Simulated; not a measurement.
**MgBr2 (model structure): what the settings do to the optical spectrum**

Settings are changed, step by step, from a base run on MgBr2 (model structure). The structure is a model built here, which may or may not match a known phase.

Calculated with an electronic-structure code; DFT, PBE, plane-wave PAW, default files, scalar-relativistic, independent-particle optical response without local fields.

## 1. The starting structure

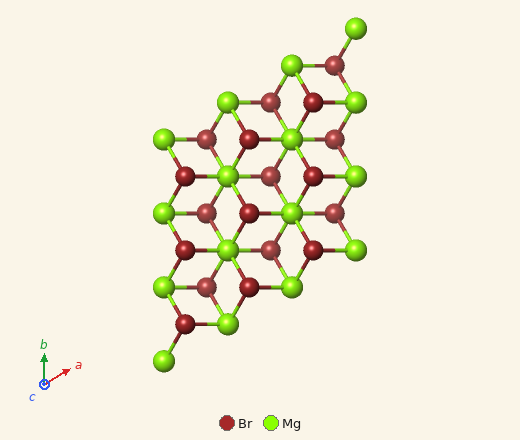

The cell as given, from above (bromine red, magnesium green). 3×3×1 cells are drawn. Some periodic images of atoms are drawn too.

The cell holds 3 atoms: 2 Br and 1 Mg. Its edges and angles: a = 3.893 Å, b = 3.893 Å, c = 29.846 Å, α = 90.0°, β = 90.0°, γ = 60.0°. All Mn replaced by Mg in a single layer of MnBr2. Vacuum lies along c. The height across the vacuum is the one that the program set for its solve, not the one typed.

## 2. Relaxation

Spectra hang on bond lengths, so the cell is first brought to its minimum.

This step: DFT, PBE, plane-wave PAW, default files, scalar-relativistic, relaxation.

input.yaml reads:

```yaml
crystal:
  lattice:
    - [3.89290179, 0.0, 0.0]
    - [1.94645089, 3.37135184, 0.0]
    - [0.0, 0.0, 19.00877751]
  atoms:
    - { symbol: Br, position: [0.66666667, 0.66666667, 0.42048234] }
    - { symbol: Br, position: [0.33333333, 0.33333333, 0.57951766] }
    - { symbol: Mg, position: [0.0, 0.0, 0.5] }
  periodic: [true, true, false]
kpoints:
  mp_grid: { grid: [7, 7, 1] }
scf:
  occupations: { method: fermi_dirac, width: 0.05 }
hamiltonian:
  xc: pbe
  pseudopotentials: { kind: paw }
output:
  forces: true
  stress: true
relax:
  f_tol: 0.02
  max_steps: 50
  cell: {}
```

Command:

```sh
$ dft run input.yaml --threads 4 --pin off --max-ram 8192MiB --backend cpu --events-out ev --progress --plain --runs-dir out
```

Numbers of over 12 decimals in the logs are rounded to 6 here.

The program printed:

```text
[...]
F+E_penalty+E_count = -7494.68645096 eV   max|allowed force component| = 2.016e-3 eV/Å   (the final SCF, on the basis selected at the relaxed cell)
  cell:  # Å, volume = 389.9590 Å³
    - [3.884187, 2.8802887719809076e-9, 0]
    - [1.942093, 3.363804, 0]
    - [0, 0, 29.846134]
  atoms:
    - { symbol: Br, position: [0.666667, 0.666667, 0.267956] }
    - { symbol: Br, position: [0.333333, 0.333333, 0.368936] }
    - { symbol: Mg, position: [0, 0, 0.318446] }
[key lines of the parts left out:]
SCF converged after 6 iterations
Free energy (F): -7494.686451 eV
Fermi energy:    -5.002847 eV
P = ½ c Tr σ = -0.0255 N/m
```

Wall time 5.3 s (4 threads of AMD EPYC 7R13 (Zen 3), shared host); peak memory 0.61 GiB.

With the open boundary the program solves in a cell lengthened to 29.8 Å along the normal; volumes below are of that cell.

Step by step:

```
step  energy less that of the first step (eV)  largest force component (eV/Å)  volume (Å³)
   1                                   0.0000                          0.0451       391.71
   2                                  -0.0002                          0.0395       391.10
   3                                  -0.0006                          0.0020       390.54
   4                                  -0.0006                          0.0020       389.96
  5*                                  -0.0006                          0.0020       389.96
```

Relaxation steps marked * repeat the geometry before them on a plane-wave basis chosen anew for their cell, so energy and pressure can jump there.

The run keeps the 12 symmetry operations that it works with, so distortions that break them were not tested.

```csv
cell as run,before,after,change
a (Å),3.893,3.884,-0.2 %
b (Å),3.893,3.884,-0.2 %
```

Final coordinates:

```xyz
3
Lattice="3.8842 0.0000 0.0000 1.9421 3.3638 0.0000 0.0000 0.0000 29.8461" Properties=species:S:1:pos:R:3
Br    3.8842    2.2425    7.9974
Br    1.9421    1.1213   11.0113
Mg    0.0000    0.0000    9.5044
```

The relaxation ends with a largest force component of 0.0020 eV/Å.

## 3. Spectrum

The spectrum is a sum over vertical transitions between filled and empty bands at the fixed density, so many empty bands are needed.

This step: DFT, PBE, plane-wave PAW, default files, scalar-relativistic, independent-particle optical response without local fields.

input.yaml reads:

```yaml
crystal:
  lattice:
    - [3.88418671, 2.9e-09, 0.0]
    - [1.9420933525, 3.3638043654, 0.0]
    - [0.0, 0.0, 18.01]
  atoms:
    - { symbol: Br, position: [0.6666666667, 0.6666666667, 0.4163276448] }
    - { symbol: Br, position: [0.3333333333, 0.3333333333, 0.5836723552] }
    - { symbol: Mg, position: [0.0, 0.0, 0.5] }
kpoints:
  mp_grid: { grid: [7, 7, 1] }
scf:
  occupations: { method: fixed }
hamiltonian:
  xc: pbe
  pseudopotentials: { kind: paw }
output:
  optics:
    e_range: [0, 15]
    de: 0.05
    sigma: 0.1
    nscf_kmesh: { grid: [18, 18, 1] }
    bands: { spectra_wanted_up_to: 15 }
```

The program printed:

```text
[...]
Crystal: 3 atoms, lattice volume = 235.312 Å³
Basis set: ecut = 420 eV, 4693 PW (Γ)
Bands: 16, of which v1, the nominal top of the filled ones, is band 12 counted from 1 (11 counted from 0)
[...]
k-points: 8 of 49
[...]
SCF 1 converged in 8 iterations: F = -7494.686489 eV  dr2 = 7.20e-13
[...]
SCF converged after 8 iterations
Free energy (F): -7494.686489 eV
[...]
Fermi energy:    -4.053385 eV
[...]
(head of the table of spectra)
# eps_inf(xx yy zz) = 1.990579 1.990579 1.896785
# eps_inf_bands = all
# eps_inf_summed_bands(xx yy zz) = 1.978114 1.978114 1.884086
# eps_inf_completed(xx yy zz) = 1.990579 1.990579 1.896785
# k_sum = mesh_cells
# eps2_relative_error = 0.0006
# eps_inf_relative_error = 0.0041
# f_sum_n_eff(xx yy zz) = 15.200286 15.200286 15.170925 of n_electrons = 24.000000
# f_sum_n_eff_momentum_only(xx yy zz) = 14.912800 14.912800 14.926545
# n_bands = 53
# n_bands_set_by = photon_energy
# valid_up_to_ev = 21.076048
# evaluated_top_ev = 97.400000
# all_electron_strengths = true
# band_completion = completed
# lanczos_steps = 7
# wanted_up_to_ev = 15.000000
# change_inside_cells = 0.0003 (estimated)
```

It took 19 s on 4 threads; peak memory 1.2 GiB.

Numbers from this step:

```
static polarisability along x                         : 1.420 Å
onset (0.5 % absorbance, or the direct gap if higher) : 4.764 eV
strongest absorbance peak                             : 9.936 eV
peak absorbance                                       : 19.37 %
least direct gap on the mesh                          : 4.764 eV
bands summed                                          : 53
spectra valid up to                                   : 21.08 eV
program's estimate of the k-sum error in Im epsilon   : 0.06 %
electrons in the f-sum                                : 15.20
```

The absorbance of the free sheet, E ∥ x or y has structure finer than the step of the table below, so its rows give means over 1 eV, whole bins alone (the curve runs from 0 to 15 eV). Peaks (eV: height): 7.2: 18.7, 8.1: 13.9, 8.6: 17.2, 9.2: 17.3, 9.9: 19.3.

Table of absorbance of the free sheet, E ∥ x or y by photon energy; means over each step:

| photon energy (eV) | absorbance of the free sheet, E ∥ x or y (%) |
| --- | --- |
| 4 | 0 |
| 5 | 1.77 |
| 6 | 3.51 |
| 7 | 15.2 |
| 8 | 11.9 |
| 9 | 14.9 |
| 10 | 15.5 |
| 11 | 7.06 |
| 12 | 6.72 |
| 13 | 5.82 |
| 14 | 3.33 |

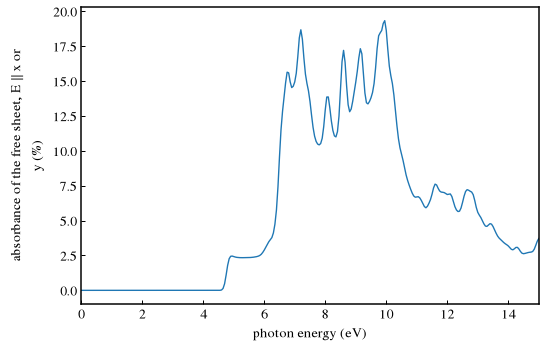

Absorbance of the free sheet, E ∥ x or y, plotted against photon energy.

## 4. Sum at the mesh points, 17×17×1

Without k·p interpolation the sum runs over the mesh points alone, as most programs do it; it is cheaper and noisier.

input.yaml: that of step 3 with these lines changed.

```diff
@@ -21,3 +21,4 @@
     sigma: 0.1
-    nscf_kmesh: { grid: [18, 18, 1] }
+    nscf_kmesh: { grid: [17, 17, 1] }
+    kdotp_interpolation: "off"
     bands: { spectra_wanted_up_to: 15 }
```

The program printed:

```text
[...]
Crystal: 3 atoms, lattice volume = 235.312 Å³
Basis set: ecut = 420 eV, 4693 PW (Γ)
Bands: 16, of which v1, the nominal top of the filled ones, is band 12 counted from 1 (11 counted from 0)
[...]
k-points: 8 of 49
[...]
SCF 1 converged in 8 iterations: F = -7494.686489 eV  dr2 = 7.20e-13
[...]
SCF converged after 8 iterations
Free energy (F): -7494.686489 eV
[...]
Fermi energy:    -4.053385 eV
[...]
(head of the table of spectra)
# eps_inf(xx yy zz) = 1.990578 1.990578 1.896793
# eps_inf_bands = all
# eps_inf_summed_bands(xx yy zz) = 1.978127 1.978127 1.884113
# eps_inf_completed(xx yy zz) = 1.990578 1.990578 1.896793
# k_sum = mesh_points (output.optics.kdotp_interpolation: off)
# eps_inf_relative_error = 0.0017
# f_sum_n_eff(xx yy zz) = 15.201667 15.201667 15.171856 of n_electrons = 24.000000
# f_sum_n_eff_momentum_only(xx yy zz) = 14.913904 14.913904 14.928729
# n_bands = 53
# n_bands_set_by = photon_energy
# valid_up_to_ev = 21.088483
# evaluated_top_ev = 97.350000
# all_electron_strengths = true
# band_completion = completed
# lanczos_steps = 7
# wanted_up_to_ev = 15.000000
```

The job ended after 8.6 s (4 threads; peak memory 0.69 GiB).

Numbers from this step:

* spectra valid up to: 21.09 eV

The sum runs over mesh points 0.11 Å⁻¹ apart with no interpolation, so peaks are partly noise of the mesh and static values carry its error.

The absorbance of the free sheet has structure finer than the step of the table below, so its rows give means over 1 eV, whole bins alone (the curve runs from 0 to 15 eV). Peaks (eV: height): base run 7.2: 18.7, 8.1: 13.9, 8.6: 17.2, 9.2: 17.3, 9.9: 19.3; sum at the mesh points, 17×17×1 7.2: 19.9, 7.8: 14.1, 8.2: 13.4, 8.7: 17.3, 9.2: 18.6, 9.8: 20.1, 11.6: 8.24.

The runs together. Table of absorbance of the free sheet by photon energy; means over each step:

```csv
photon energy (eV),base run (%),"sum at the mesh points, 17×17×1 (%)"
4,0,0
5,1.77,1.65
6,3.51,3.63
7,15.2,15.1
8,11.9,11.8
9,14.9,14.8
10,15.5,15.5
11,7.06,7.07
12,6.72,6.72
13,5.82,5.84
14,3.33,3.32
```

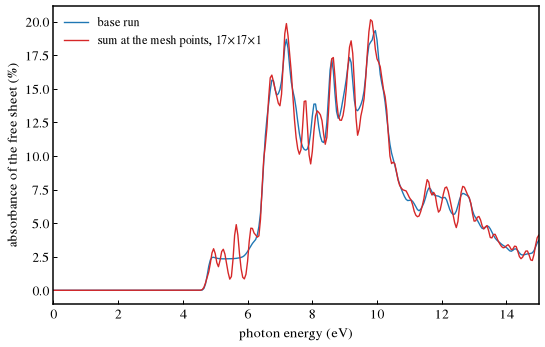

Absorbance of the free sheet against photon energy.

The static polarisability stays at 1.42 Å and the least direct gap stays at 4.76 eV, in 45 % of the base run's time.

## 5. Norm-conserving files

Norm-conserving potentials need a higher cutoff and treat the core region otherwise than PAW, so they check the potentials.

This step: DFT, PBE, plane waves, norm-conserving files, scalar-relativistic, independent-particle optical response without local fields.

input.yaml: that of step 4 with these lines changed.

```diff
@@ -15,3 +15,3 @@
   xc: pbe
-  pseudopotentials: { kind: paw }
+  pseudopotentials: { kind: nc }
 output:
@@ -21,4 +21,3 @@
     sigma: 0.1
-    nscf_kmesh: { grid: [17, 17, 1] }
-    kdotp_interpolation: "off"
+    nscf_kmesh: { grid: [18, 18, 1] }
     bands: { spectra_wanted_up_to: 15 }
```

The program printed:

```text
[...]
Crystal: 3 atoms, lattice volume = 235.312 Å³
Basis set: ecut = 1142.878222 eV, 20679 PW (Γ)
Bands: 16, of which v1, the nominal top of the filled ones, is band 12 counted from 1 (11 counted from 0)
[...]
k-points: 8 of 49
[...]
SCF 1 converged in 7 iterations: F = -2686.598602 eV  dr2 = 2.66e-8
[...]
SCF converged after 7 iterations
Free energy (F): -2686.598602 eV
[...]
Fermi energy:    -4.054712 eV
[...]
(head of the table of spectra)
# eps_inf(xx yy zz) = 1.996976 1.996976 1.902855
# eps_inf_bands = all
# eps_inf_summed_bands(xx yy zz) = 1.983866 1.983866 1.889521
# eps_inf_completed(xx yy zz) = 1.996976 1.996976 1.902855
# k_sum = mesh_cells
# eps2_relative_error = 0.0006
# eps_inf_relative_error = 0.0041
# f_sum_n_eff(xx yy zz) = 15.373990 15.373990 15.344968 of n_electrons = 24.000000
# f_sum_n_eff_momentum_only(xx yy zz) = 15.092535 15.092535 15.080192
# n_bands = 53
# n_bands_set_by = photon_energy
# valid_up_to_ev = 21.079666
# evaluated_top_ev = 97.450000
# band_completion = completed
# lanczos_steps = 11
# wanted_up_to_ev = 15.000000
# change_inside_cells = 0.0003 (estimated)
```

Wall time 51 s (4 threads); peak memory 2.1 GiB; 3.2 min of CPU time.

Read-outs, printed or worked out from the files:

```
static polarisability along x                         : 1.429 Å
onset (0.5 % absorbance, or the direct gap if higher) : 4.760 eV
strongest absorbance peak                             : 9.940 eV
peak absorbance                                       : 19.45 %
least direct gap on the mesh                          : 4.760 eV
spectra valid up to                                   : 21.08 eV
electrons in the f-sum                                : 15.37
```

The absorbance of the free sheet has structure finer than the step of the table below, so its rows give means over 0.5 eV, whole bins alone (the curve runs from 0 to 15 eV). Peaks (eV: height): base run 7.20: 18.7, 8.10: 13.9, 8.60: 17.2, 9.15: 17.3, 9.95: 19.3; norm-conserving files 7.20: 18.7, 8.05: 13.9, 8.60: 17.2, 9.15: 17.4, 9.95: 19.4.

The runs together. Absorbance of the free sheet against photon energy; means over each step:

| photon energy (eV) | base run (%) | norm-conserving files (%) |
| --- | --- | --- |
| 4.0 | 0 | 0 |
| 4.5 | 0.118 | 0.128 |
| 5.0 | 2.25 | 2.26 |
| 5.5 | 2.36 | 2.35 |
| 6.0 | 2.97 | 2.97 |
| 6.5 | 9.44 | 9.53 |
| 7.0 | 16.1 | 16.0 |
| 7.5 | 13.5 | 13.5 |
| 8.0 | 12.0 | 12.1 |
| 8.5 | 13.7 | 13.8 |
| 9.0 | 15.0 | 15.0 |
| 9.5 | 14.8 | 14.9 |
| 10.0 | 17.4 | 17.5 |
| 10.5 | 10.1 | 10.2 |
| 11.0 | 6.71 | 6.78 |
| 11.5 | 6.80 | 6.84 |
| 12.0 | 6.83 | 6.92 |
| 12.5 | 6.41 | 6.46 |
| 13.0 | 5.81 | 5.91 |
| 13.5 | 4.36 | 4.43 |
| 14.0 | 3.20 | 3.25 |
| 14.5 | 2.78 | 2.84 |

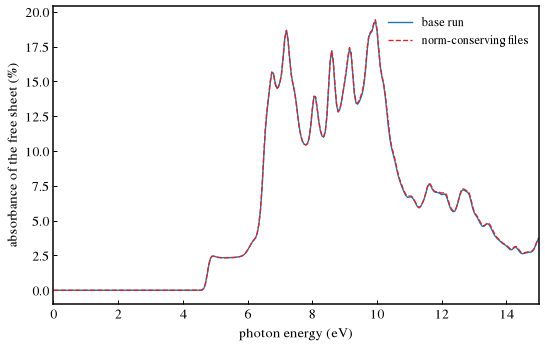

Absorbance of the free sheet against photon energy.

The static polarisability goes from 1.42 to 1.43 Å, the least direct gap stays at 4.76 eV, the onset stays at 4.76 eV and the strongest peak stays at 9.94 eV, at 2.7 times the base run's time.

## 6. Cost and result

Times are for 4 threads of AMD EPYC 7R13 (Zen 3), shared host. The runs compared:

| no. | run | static polarisability along x (Å) | least direct gap on the mesh (eV) | time | memory (GiB) |
| --- | --- | --- | --- | --- | --- |
| 1 | spectrum | 1.420 | 4.764 | 19 s | 1.2 |
| 2 | sum at the mesh points, 17×17×1 (k not converged) | 1.420 | 4.764 | 8.6 s | 0.69 |
| 3 | norm-conserving files | 1.429 | 4.760 | 51 s | 2.1 |

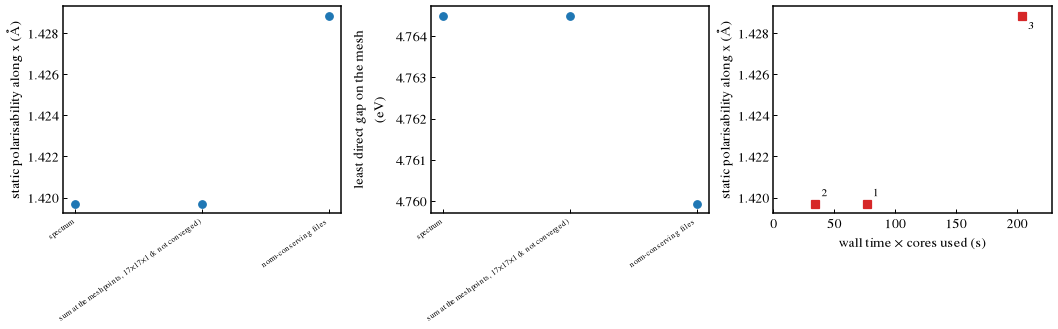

The series as plots; the last panel sets the first result against cost, with the runs numbered as in the table.

## 7. Summary of results

```
static polarisability along x                         : 1.42 Å
onset (0.5 % absorbance, or the direct gap if higher) : 4.76 eV
strongest absorbance peak                             : 9.94 eV
peak absorbance                                       : 19.4 %
```

The static polarisability changes by under 1 % in “norm-conserving files” and “sum at the mesh points, 17×17×1”. Lines 0.1 eV wide carry a tail of absorption under the direct gap, past the threshold already at 4.70 eV. Excitons and phonon-assisted transitions are missing, and so are local fields; PBE gaps are as a rule too small, which pulls the onset down and the polarisability up. In the base run ε includes the program's bounded estimate of what the bands above those summed add. In the base run the cell is 18.0 Å high, and the in-plane polarisability is (ε − 1) times that height over 4π; a run in another cell uses its own height.

[Logs are printed without paths, hosts, clocks, repeated set-up lines and the standing remarks that a program may print on its own settings, such as how far it seeks lower states.]

[Hosts, paths, dates, database ids (printed as entryN), source tags and the programs' standing remarks are cut or masked in the printed files.]
